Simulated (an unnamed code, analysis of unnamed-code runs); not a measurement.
**Spin states of V_Li in Li2ZnCl4 (Fd-3m)**

Aim: which arrangement of moments on the neighbours of V_Li in Li2ZnCl4 (Fd-3m) lies lowest at charge 0? Model: a cell of 56 host atoms with 1 Li taken out, one relaxed structure.

Method: plane-wave PAW DFT, PBEsol; single point of a defect supercell from a chosen pattern of moments, total moment held; PAW set soft_1, in the unnamed code.

## (1) Starting point

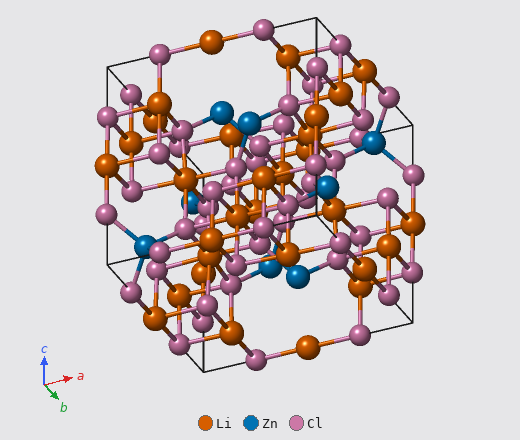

The cell as given, from a free direction (lithium orange, zinc blue, chlorine pink). Some periodic images of atoms are drawn too.

The cell holds 55 atoms: 15 Li, 8 Zn and 32 Cl. Cell: a = 10.232 Å, b = 10.232 Å, c = 10.232 Å, α = 90.0°, β = 90.0°, γ = 90.0°. It derives from Li2ZnCl4 (space group Fd-3m). Nearest the centre at fractional (0.625, 0.625, 0.625): Cl50 at 2.53 Å, Cl55 at 2.53 Å, Cl39 at 2.53 Å, Cl47 at 2.54 Å, Cl25 at 2.54 Å, Cl43 at 2.54 Å, Li14 at 3.50 Å, Li1 at 3.51 Å.

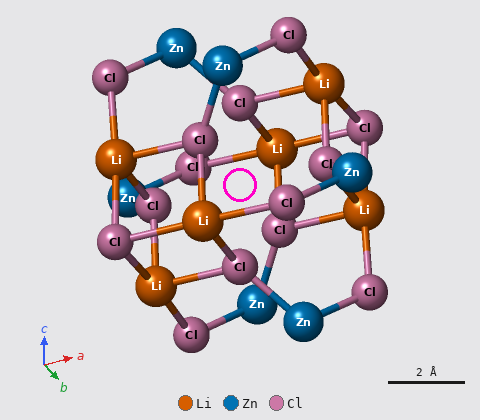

The atoms within 5 Å of the centre. A ring marks the centre wherever it is empty.

The cell's shortest repeat is 10.2 Å.

## (2) The first start

Dangling bonds can carry their moments parallel or opposed, and an SCF tends to stay where it starts, so several patterns are tried without symmetry.

Starting moments of +1, −1 or 0 μB sit on Cl50, Cl55, Cl39 and Cl47; their sum is held.

The input, signs.q0_M1.pbesol.0/input.yaml:

```yaml
crystal:
  lattice:
    - [10.23227833, 0.0, 0.0]
    - [0.0, 10.23227833, 0.0]
    - [0.0, 0.0, 10.23227833]
  atoms:
    - { symbol: Li, position: [0.3824310699, 0.38301613284, 0.63097360246] }
    - { symbol: Li, position: [0.37482892389, 0.87556008033, 0.12506330953] }
    - { symbol: Li, position: [0.87468473336, 0.37575098215, 0.12531490456] }
    - { symbol: Li, position: [0.86733272509, 0.8678913712, 0.61945307166] }
    - { symbol: Li, position: [0.37489619591, 0.12571933058, 0.87521723606] }
    - { symbol: Li, position: [0.38249848636, 0.63141541192, 0.38246135396] }
    - { symbol: Li, position: [0.87464148179, 0.12573153808, 0.37549575933] }
    - { symbol: Li, position: [0.86739228998, 0.61973403839, 0.86754250546] }
    - { symbol: Li, position: [0.12473749762, 0.1255268504, 0.62544730191] }
    - { symbol: Li, position: [0.12478234039, 0.62567086991, 0.12513209858] }
    - { symbol: Li, position: [0.62473220997, 0.12542594764, 0.12541127681] }
    - { symbol: Li, position: [0.12489489781, 0.37560133191, 0.87534404421] }
    - { symbol: Li, position: [0.12473616489, 0.87545367968, 0.37537220981] }
    - { symbol: Li, position: [0.63050338723, 0.38315255226, 0.38288008558] }
    - { symbol: Li, position: [0.61918371472, 0.86796148126, 0.86789116736] }
    - { symbol: Zn, position: [-0.00297965888, -0.00207083635, -0.00241014259] }
    - { symbol: Zn, position: [0.00275997123, 0.50137531724, 0.50096940001] }
    - { symbol: Zn, position: [0.50040572985, 0.00341347391, 0.50097046554] }
    - { symbol: Zn, position: [0.50059769988, 0.50131306913, 0.00310468916] }
    - { symbol: Zn, position: [0.25248870969, 0.25324381615, 0.25310366282] }
    - { symbol: Zn, position: [0.24702328894, 0.74993003674, 0.74959812168] }
    - { symbol: Zn, position: [0.74905828078, 0.24773076665, 0.74963738077] }
    - { symbol: Zn, position: [0.74918322047, 0.74982879773, 0.24741525187] }
    - { symbol: Cl, position: [0.37801609722, 0.12341723651, 0.12306191443] }
    - { symbol: Cl, position: [0.3771203437, 0.62577516242, 0.62516555824] }
    - { symbol: Cl, position: [0.87821201813, 0.11928919518, 0.62182614864] }
    - { symbol: Cl, position: [0.8783429314, 0.62210111654, 0.11893658548] }
    - { symbol: Cl, position: [0.37096131996, 0.37176233111, 0.8754451965] }
    - { symbol: Cl, position: [0.37088714069, 0.87590151216, 0.37127096834] }
    - { symbol: Cl, position: [0.87508337287, 0.37177314039, 0.37140118401] }
    - { symbol: Cl, position: [0.86901612934, 0.86985679235, 0.86941683582] }
    - { symbol: Cl, position: [0.38057262756, 0.38139407593, 0.38110368647] }
    - { symbol: Cl, position: [0.37464731789, 0.8795057709, 0.8791588702] }
    - { symbol: Cl, position: [0.87871841692, 0.37526456671, 0.87921788539] }
    - { symbol: Cl, position: [0.878730042, 0.87946058397, 0.37503652588] }
    - { symbol: Cl, position: [0.37120350683, 0.13167869699, 0.62884901761] }
    - { symbol: Cl, position: [0.37123190654, 0.62913899143, 0.13135527938] }
    - { symbol: Cl, position: [0.8714752375, 0.12778621612, 0.12753233509] }
    - { symbol: Cl, position: [0.87262264959, 0.62558122506, 0.625270338], spin: -1.0 }
    - { symbol: Cl, position: [0.13107690795, 0.37219962376, 0.62884597906] }
    - { symbol: Cl, position: [0.12696687013, 0.87239238078, 0.12747014585] }
    - { symbol: Cl, position: [0.62831706961, 0.37210920838, 0.1314904077] }
    - { symbol: Cl, position: [0.62473424335, 0.87340873774, 0.62531163944] }
    - { symbol: Cl, position: [0.12694364884, 0.12784143966, 0.87204464504] }
    - { symbol: Cl, position: [0.1310959435, 0.62913316956, 0.37169893927] }
    - { symbol: Cl, position: [0.62827430332, 0.13171035017, 0.37178363279] }
    - { symbol: Cl, position: [0.62485472429, 0.62544411004, 0.87287236409], spin: 1.0 }
    - { symbol: Cl, position: [0.12259060848, 0.37880421574, 0.12311775425] }
    - { symbol: Cl, position: [0.11866014341, 0.87909135438, 0.62177009028] }
    - { symbol: Cl, position: [0.62472566594, 0.37760523255, 0.62526078498], spin: 0.0 }
    - { symbol: Cl, position: [0.62131433278, 0.87895614132, 0.11901716596] }
    - { symbol: Cl, position: [0.12253279706, 0.12338990555, 0.37867251373] }
    - { symbol: Cl, position: [0.11869171877, 0.62202523321, 0.87877637528] }
    - { symbol: Cl, position: [0.62125605186, 0.11934933195, 0.87885006871] }
    - { symbol: Cl, position: [0.62482064937, 0.62563578359, 0.37746984269], spin: 1.0 }
  host:
    repeats: [1, 1, 1]
    atoms:
      - { symbol: Li, position: [0.375, 0.375, 0.625] }
      - { symbol: Li, position: [0.375, 0.875, 0.125] }
      # ... 54 more atoms of the perfect host
  symmetry: { detect: false }
basis:
  ecutwfc: 420
  xc_grid: 2
hamiltonian:
  xc: pbesol
  pseudopotentials: { kind: paw, paw: { folder: soft_1 }, xc_functional: pbe }
kpoints:
  mp_grid: { grid: [1, 1, 1] }
magnetization:
  spin_polarized: true
  initial_magnetization: 1
  spin_locking: { lock_magnetization: hard }
scf:
  occupations: { method: fermi_dirac, width: 0.01 }
  max_iter: 80
  lower_state_search: "off"
output:
  forces: true
```

The run is started by

```console
$ dft run input.yaml --threads 4 --pin off --max-ram 7536MiB --backend cpu --events-out ev --progress --plain --runs-dir out
```

Numbers of over 12 decimals in the logs are rounded to 6 here.

What it wrote:

```text
[... repeated set-up lines and file paths are left out, and long positions are rounded to six places ...]
Engine: dft, aarch64-unknown-linux-gnu
Pseudopotentials: kind: paw
Pseudopotential: Li, paw, valence charge 3, recommended cutoff 420 eV (normal), soft_1/Li.paw
Pseudopotential: Zn, paw, valence charge 12, recommended cutoff 420 eV (normal), soft_1/Zn.paw
Pseudopotential: Cl, paw, valence charge 7, recommended cutoff 420 eV (normal), soft_1/Cl.paw
Functional definition: PBEsol
  exchange = pbesol_x
  correlation = pbesol_c
Crystal: 55 atoms, lattice volume = 1071.315 Å³
Basis set: ecut = 420 eV, 20863 PW (Γ), exchange–correlation on 144×144×144 points (8 copies of the dense FFT grid, shifted against one another)
Bands: 238, of which v1, the nominal top of the filled ones, is band 183 counted from 1 (182 counted from 0)
Symmetry: 1 space group operations
k-points: 1
Non-local potential: Li, projectors of the file, l = 0: 3, l = 1: 2, l = 2: 1
Non-local potential: Zn, projectors of the file, l = 0: 2, l = 1: 2, l = 2: 3, l = 3: 1
Non-local potential: Cl, projectors of the file, l = 0: 2, l = 1: 2, l = 2: 1
PAW form: soft (Blöchl's): semilocal exchange-correlation on the pseudo side does not see the compensation charge
PAW frozen core: Zn, regenerated for the run's functional, and the local potential with it (the file was generated under x = pbe(κ = 0.804, μ = 0.219515), c = pbe(β = 0.066725))
PAW frozen core: Cl, regenerated for the run's functional, and the local potential with it (the file was generated under x = pbe(κ = 0.804, μ = 0.219515), c = pbe(β = 0.066725))
PAW one-centre angular grid: Li, 110 points (default); XC on 64 Gauss nodes
PAW one-centre angular grid: Zn, 590 points (default); XC on 64 Gauss nodes
PAW one-centre angular grid: Cl, 110 points (default); XC on 64 Gauss nodes
Initial density: superposition of atomic densities (chi_scale 0.1, normalization cell, long waves kept (reshape's long-wave potential 0.20 eV rms))
Starting moments: Σ|m| = 3 μB on 3 of 55 sites
Initial wavefunctions: pseudopotential atomic-orbital guess
Functional: x = pbesol(κ = 0.804, μ = 0.123457), c = pbesol(β = 0.046)
SCF iter   1: F=—  HF=-63336.022247 eV  |F-HF|=—  |Δ(HF+E_count)|=         —  Δρ=4.29e-2 (↑4.29e-2 ↓4.26e-2)  dr2=5.10e1  dr2_m=4.73e-1  M=1.000 μB ∫|m|=1.266 μB  β_m=0.30  ethr=3.10e-3  ⟨swp⟩=7.0  Hψ=2277  notcnv=0  defer=72
preconditioner: auto → Resta (q_TF=auto, 2.280 Å⁻¹)  ε∞=3.3  [insulator: Δε(μ)=0.086 eV  Ē_g=13.602 eV  σ=0.010 eV  W_gap=0.97  n_scr=202 (ndim 8)  ℏωp=20.8 eV  f_vac=0.001  D(μ)=2.65/eV (n_scr^D=6)  ε∞_Penn≈3.3]
spin=Collinear: Resta preconditioning applied to the charge; magnetization (m = ρ↑ − ρ↓) channel mixes plain (no charge-response kernel on spin).
SCF iter   2: F=—  HF=-63322.215819 eV  |F-HF|=—  |Δ(HF+E_count)|=    1.38e1  Δρ=2.05e-2 (↑1.99e-2 ↓2.05e-2)  dr2=1.29e1  dr2_m=3.93e-1  M=1.000 μB ∫|m|=1.207 μB  β_m=0.30  ethr=3.10e-3  ⟨swp⟩=3.0  Hψ=852  notcnv=0  defer=94
SCF iter   3: F=—  HF=-63318.763271 eV  |F-HF|=—  |Δ(HF+E_count)|=    3.45e0  Δρ=8.60e-3 (↑6.39e-3 ↓8.60e-3)  dr2=2.40e0  dr2_m=2.23e-1  M=1.000 μB ∫|m|=1.165 μB  β_m=0.30  ethr=3.10e-3  ⟨swp⟩=3.0  Hψ=682  notcnv=0  defer=94
SCF iter   4: F=—  HF=-63318.419535 eV  |F-HF|=—  |Δ(HF+E_count)|=   3.44e-1  Δρ=7.05e-3 (↑4.76e-3 ↓7.05e-3)  dr2=1.08e0  dr2_m=1.83e-1  M=1.000 μB ∫|m|=1.105 μB  β_m=0.30  ethr=6.58e-4  ⟨swp⟩=2.0  Hψ=564  notcnv=0  defer=94
SCF iter   5: F=—  HF=-63318.384577 eV  |F-HF|=—  |Δ(HF+E_count)|=   3.50e-2  Δρ=4.46e-3 (↑3.59e-3 ↓4.46e-3)  dr2=5.78e-1  dr2_m=7.14e-2  M=1.000 μB ∫|m|=1.096 μB  β_m=0.30  ethr=2.95e-4  ⟨swp⟩=2.5  Hψ=659  notcnv=0  defer=94
SCF iter   6: F=—  HF=-63318.553446 eV  |F-HF|=—  |Δ(HF+E_count)|=   1.69e-1  Δρ=5.58e-3 (↑2.53e-3 ↓5.58e-3)  dr2=9.75e-1  dr2_m=8.45e-2  M=1.000 μB ∫|m|=1.101 μB  β_m=0.30  ethr=1.58e-4  ⟨swp⟩=3.0  Hψ=771  notcnv=0  defer=94
[...]
SCF iter  17: F=—  HF=-63318.588795 eV  |F-HF|=—  |Δ(HF+E_count)|=   9.20e-4  Δρ=1.23e-5 (↑5.19e-6 ↓1.23e-5)  dr2=3.34e-6  dr2_m=3.34e-7  M=1.000 μB ∫|m|=1.063 μB  β_m=0.78  ethr=8.85e-9  ⟨swp⟩=2.0  Hψ=422  notcnv=0  defer=94
SCF iter  18: F=—  HF=-63318.588795 eV  |F-HF|=—  |Δ(HF+E_count)|=   3.89e-8  Δρ=5.14e-6 (↑2.93e-6 ↓5.14e-6)  dr2=5.74e-7  dr2_m=4.81e-8  M=1.000 μB ∫|m|=1.063 μB  β_m=0.68  ethr=9.14e-10  ⟨swp⟩=2.0  Hψ=657  notcnv=0  defer=94
iter 19 did not close the SCF: its close was put off for a magnetic moment that had not settled (scf_convergence_deferred on its scf_iter line)
SCF iter  19: F=-63318.588794 eV  HF=-63318.588794 eV  |F-HF|=5.53e-8  |Δ(HF+E_count)|=   4.95e-8  Δρ=1.80e-6 (↑9.47e-7 ↓1.80e-6)  dr2=9.08e-8  dr2_m=7.77e-9  M=1.000 μB ∫|m|=1.063 μB  β_m=0.65  ethr=2.74e-11  ⟨swp⟩=2.0  Hψ=1473  notcnv=0
SCF iter  20: F=—  HF=-63318.588794 eV  |F-HF|=—  |Δ(HF+E_count)|=   1.68e-8  Δρ=2.68e-6 (↑3.71e-7 ↓2.68e-6)  dr2=2.09e-7  dr2_m=1.63e-8  M=1.000 μB ∫|m|=1.063 μB  β_m=0.48  ethr=2.49e-11  ⟨swp⟩=2.0  Hψ=656  notcnv=0  defer=94
iter 21 did not close the SCF: its close was put off for a magnetic moment that had not settled (scf_convergence_deferred on its scf_iter line)
SCF iter  21: F=-63318.588794 eV  HF=-63318.588794 eV  |F-HF|=3.38e-9  |Δ(HF+E_count)|=   9.15e-9  Δρ=5.37e-7 (↑2.16e-7 ↓5.37e-7)  dr2=8.68e-9  dr2_m=7.83e-10  M=1.000 μB ∫|m|=1.063 μB  β_m=0.53  ethr=2.49e-11  ⟨swp⟩=2.0  Hψ=1095  notcnv=0
iter 22 did not close the SCF: its close was put off for a magnetic moment that had not settled (scf_convergence_deferred on its scf_iter line)
SCF iter  22: F=-63318.588794 eV  HF=-63318.588794 eV  |F-HF|=7.19e-9  |Δ(HF+E_count)|=   2.21e-9  Δρ=5.81e-7 (↑1.27e-7 ↓5.81e-7)  dr2=1.00e-8  dr2_m=7.46e-10  M=1.000 μB ∫|m|=1.063 μB  β_m=0.53  ethr=2.38e-12  ⟨swp⟩=1.0  Hψ=1081  notcnv=0
SCF iter  23: F=-63318.588794 eV  HF=-63318.588794 eV  |F-HF|=2.91e-11  |Δ(HF+E_count)|=    0.00e0  Δρ=1.49e-7 (↑7.11e-8 ↓1.49e-7)  dr2=7.81e-10  dr2_m=5.46e-11  M=1.000 μB ∫|m|=1.063 μB  ethr=2.38e-12  ⟨swp⟩=1.0  Hψ=901  notcnv=0
SCF 1 converged in 23 iterations: F = -63318.588794 eV  dr2 = 7.81e-10
[...]
SCF converged after 23 iterations
Stability checked in part: among states of this total moment the steps that led to this state did not find it unstable. No probe was made; neither looks for a lower state of another moment (fixed_total_moment; see scf.lower_state_search)
Magnetization: 1.0000 μB (183.0000 up, 182.0000 down)
Absolute magnetization: 1.0638 μB (∫|ρ↑−ρ↓|, with the PAW one-centre terms)
Spin contamination: 0.0003 ħ² per cell (⟨S²⟩ above its minimum at these occupations)
Per-site moments (μB) at R_I (Å): [(0.000261062, 1.023220), (9.042662970507728e-5, 1.038051), (8.811934692211347e-5, 1.038822), [... 52 left out ...]
Free energy (F): -63318.588794 eV
Harris-Foulkes:  -63318.588794 eV  (|F-HF|=2.91e-11)
Internal energy: -63318.584369 eV  (E = F + TS)
E sigma→0 (E₀):  -63318.586582 eV
Entropy (-TS):   -0.004425 eV (-0.080 meV/atom)
Fermi energy:    2.151189 (↑ 4.206775, ↓ 2.150339) eV
--- Per-component energies (eV) ---
  E_band       = -2067.360800
  E_kinetic    = 6308.726648
  E_local      = -28240.730411  (includes V_loc(G=0)·N_el)
  E_nonlocal   = 7312.183099
  E_hartree    = 10287.858370
  E_xc         = -4156.840983
  E_vxc        = -4293.879941  (∫ρ·V_xc dr)
  E_paw        = -35767.244863  (= ΣΔE_a)
  E_vpaw       = -3729.382228  (= ΣTr[D̂ρ^β])
  E_aug_tail   = 0.005349  (compensation charges beyond the density's cutoff)
  E_ewald      = -19071.430257
  E_core_change = 8.888677  (= ΣΔE_core)
  E_smearing   = -0.004425  (= −TS)
  E_closure    = -0.000000  (closes the sum)
  Σ components = -63318.588794   (vs F -63318.588794, Δ=0.00e0)
--- Forces (eV/Å), atoms counted from 1 ---
  atom   1  Li    -0.00147054     0.00191999     0.00182023
  atom   2  Li    -0.00010548    -0.00059894     0.00208955
  [... 3 atoms left out ...]
  atom   6  Li    -0.00099509     0.00135476     0.00231904
  [... 1 atom left out ...]
  atom   8  Li    -0.00040116    -0.00076250     0.00087436
  [... 5 atoms left out ...]
  atom  14  Li     0.00265845    -0.00032369    -0.00102840
  [... 10 atoms left out ...]
  atom  25  Cl     0.00054255    -0.00237951     0.00060574
  [... 13 atoms left out ...]
  atom  39  Cl    -0.00131779    -0.00049468    -0.00105361
  [... 3 atoms left out ...]
  atom  43  Cl     0.00077218    -0.00212459    -0.00040260
  [... 3 atoms left out ...]
  atom  47  Cl    -0.00027398     0.00179431    -0.00037436
  [... 2 atoms left out ...]
  atom  50  Cl     0.00026077     0.00457927    -0.00123543
  [... 4 atoms left out ...]
  atom  55  Cl     0.00010399    -0.00147172     0.00242190
  max |Σ_I F_I| component: 1.74e-5 eV/Å
```

The job ended after 22 s (4 threads of Arm Neoverse V2, shared host; peak memory 1.6 GiB; 88 s of CPU time).

The column dr2 measures how far the density is from self-consistency, as an energy; F and HF (Harris–Foulkes) agree once it is small.

## (3) All starts

The runs differ in the starting moments and the total held.

| functional | start | total (μB) | E = F + TS over the lowest (eV) | Cl50 | Cl55 | Cl39 | Cl47 | ∫\|m\| (μB) |
| --- | --- | --- | --- | --- | --- | --- | --- | --- |
| PBEsol | 0 1 -1 1 | 1 | 0.000 | 0.06 | 0.06 | 0.06 | 0.06 | 1.06 |
| PBEsol | -1 1 1 0 | 1 | 0.000 | 0.06 | 0.06 | 0.06 | 0.06 | 1.06 |
| PBEsol | 1 0 1 1 | 3 | 4.189 | 0.09 | 0.09 | 0.09 | 0.09 | 3.01 |
| PBEsol | 0 0 1 0 | 1 | 0.000 | 0.06 | 0.06 | 0.06 | 0.06 | 1.06 |
| PBEsol | 1 0 0 0 | 1 | 0.000 | 0.06 | 0.06 | 0.06 | 0.06 | 1.06 |
| PBEsol | 1 1 0 1 | 3 | 4.189 | 0.09 | 0.09 | 0.09 | 0.09 | 3.01 |

## (4) What came out

```json
{
 "lowest total moment (PBEsol)": "1 μB",
 "next total moment (PBEsol)": "3 μB, 4.189 eV higher"
}
```

Under PBEsol the 6 starts end in 2 distinct energies; a total of 1 μB lies lowest, 4.189 eV under 3 μB. In the lowest state the spheres of these neighbours hold 0.24 of the 1 μB, so most of the spin lies outside them or farther off. All runs stand on the structure relaxed at a total moment of 1 μB, which favours that state; relaxing each could change the order of states within some tenths of an eV. The smearing term reaches 15 meV, since levels at the Fermi energy are partly filled, so differences of that size aren't settled. Keep in mind: sampling at the zone centre alone can move energies of charged and open-shell states by tenths of an eV or more in cells of this size; PBEsol makes the gap too small and tends to spread out bound carriers.

[Logs are printed without paths, hosts, clocks, repeated set-up lines and the standing remarks that a program may print on its own settings, such as how far it seeks lower states.]

[Hosts, paths, dates, database ids (printed as entryN), source tags and the programs' standing remarks are cut or masked in the printed files.]

[For some hosts the program warned that the k-mesh of the response run may be too coarse for force constants and the static dielectric constant; such warnings are not shown here.]
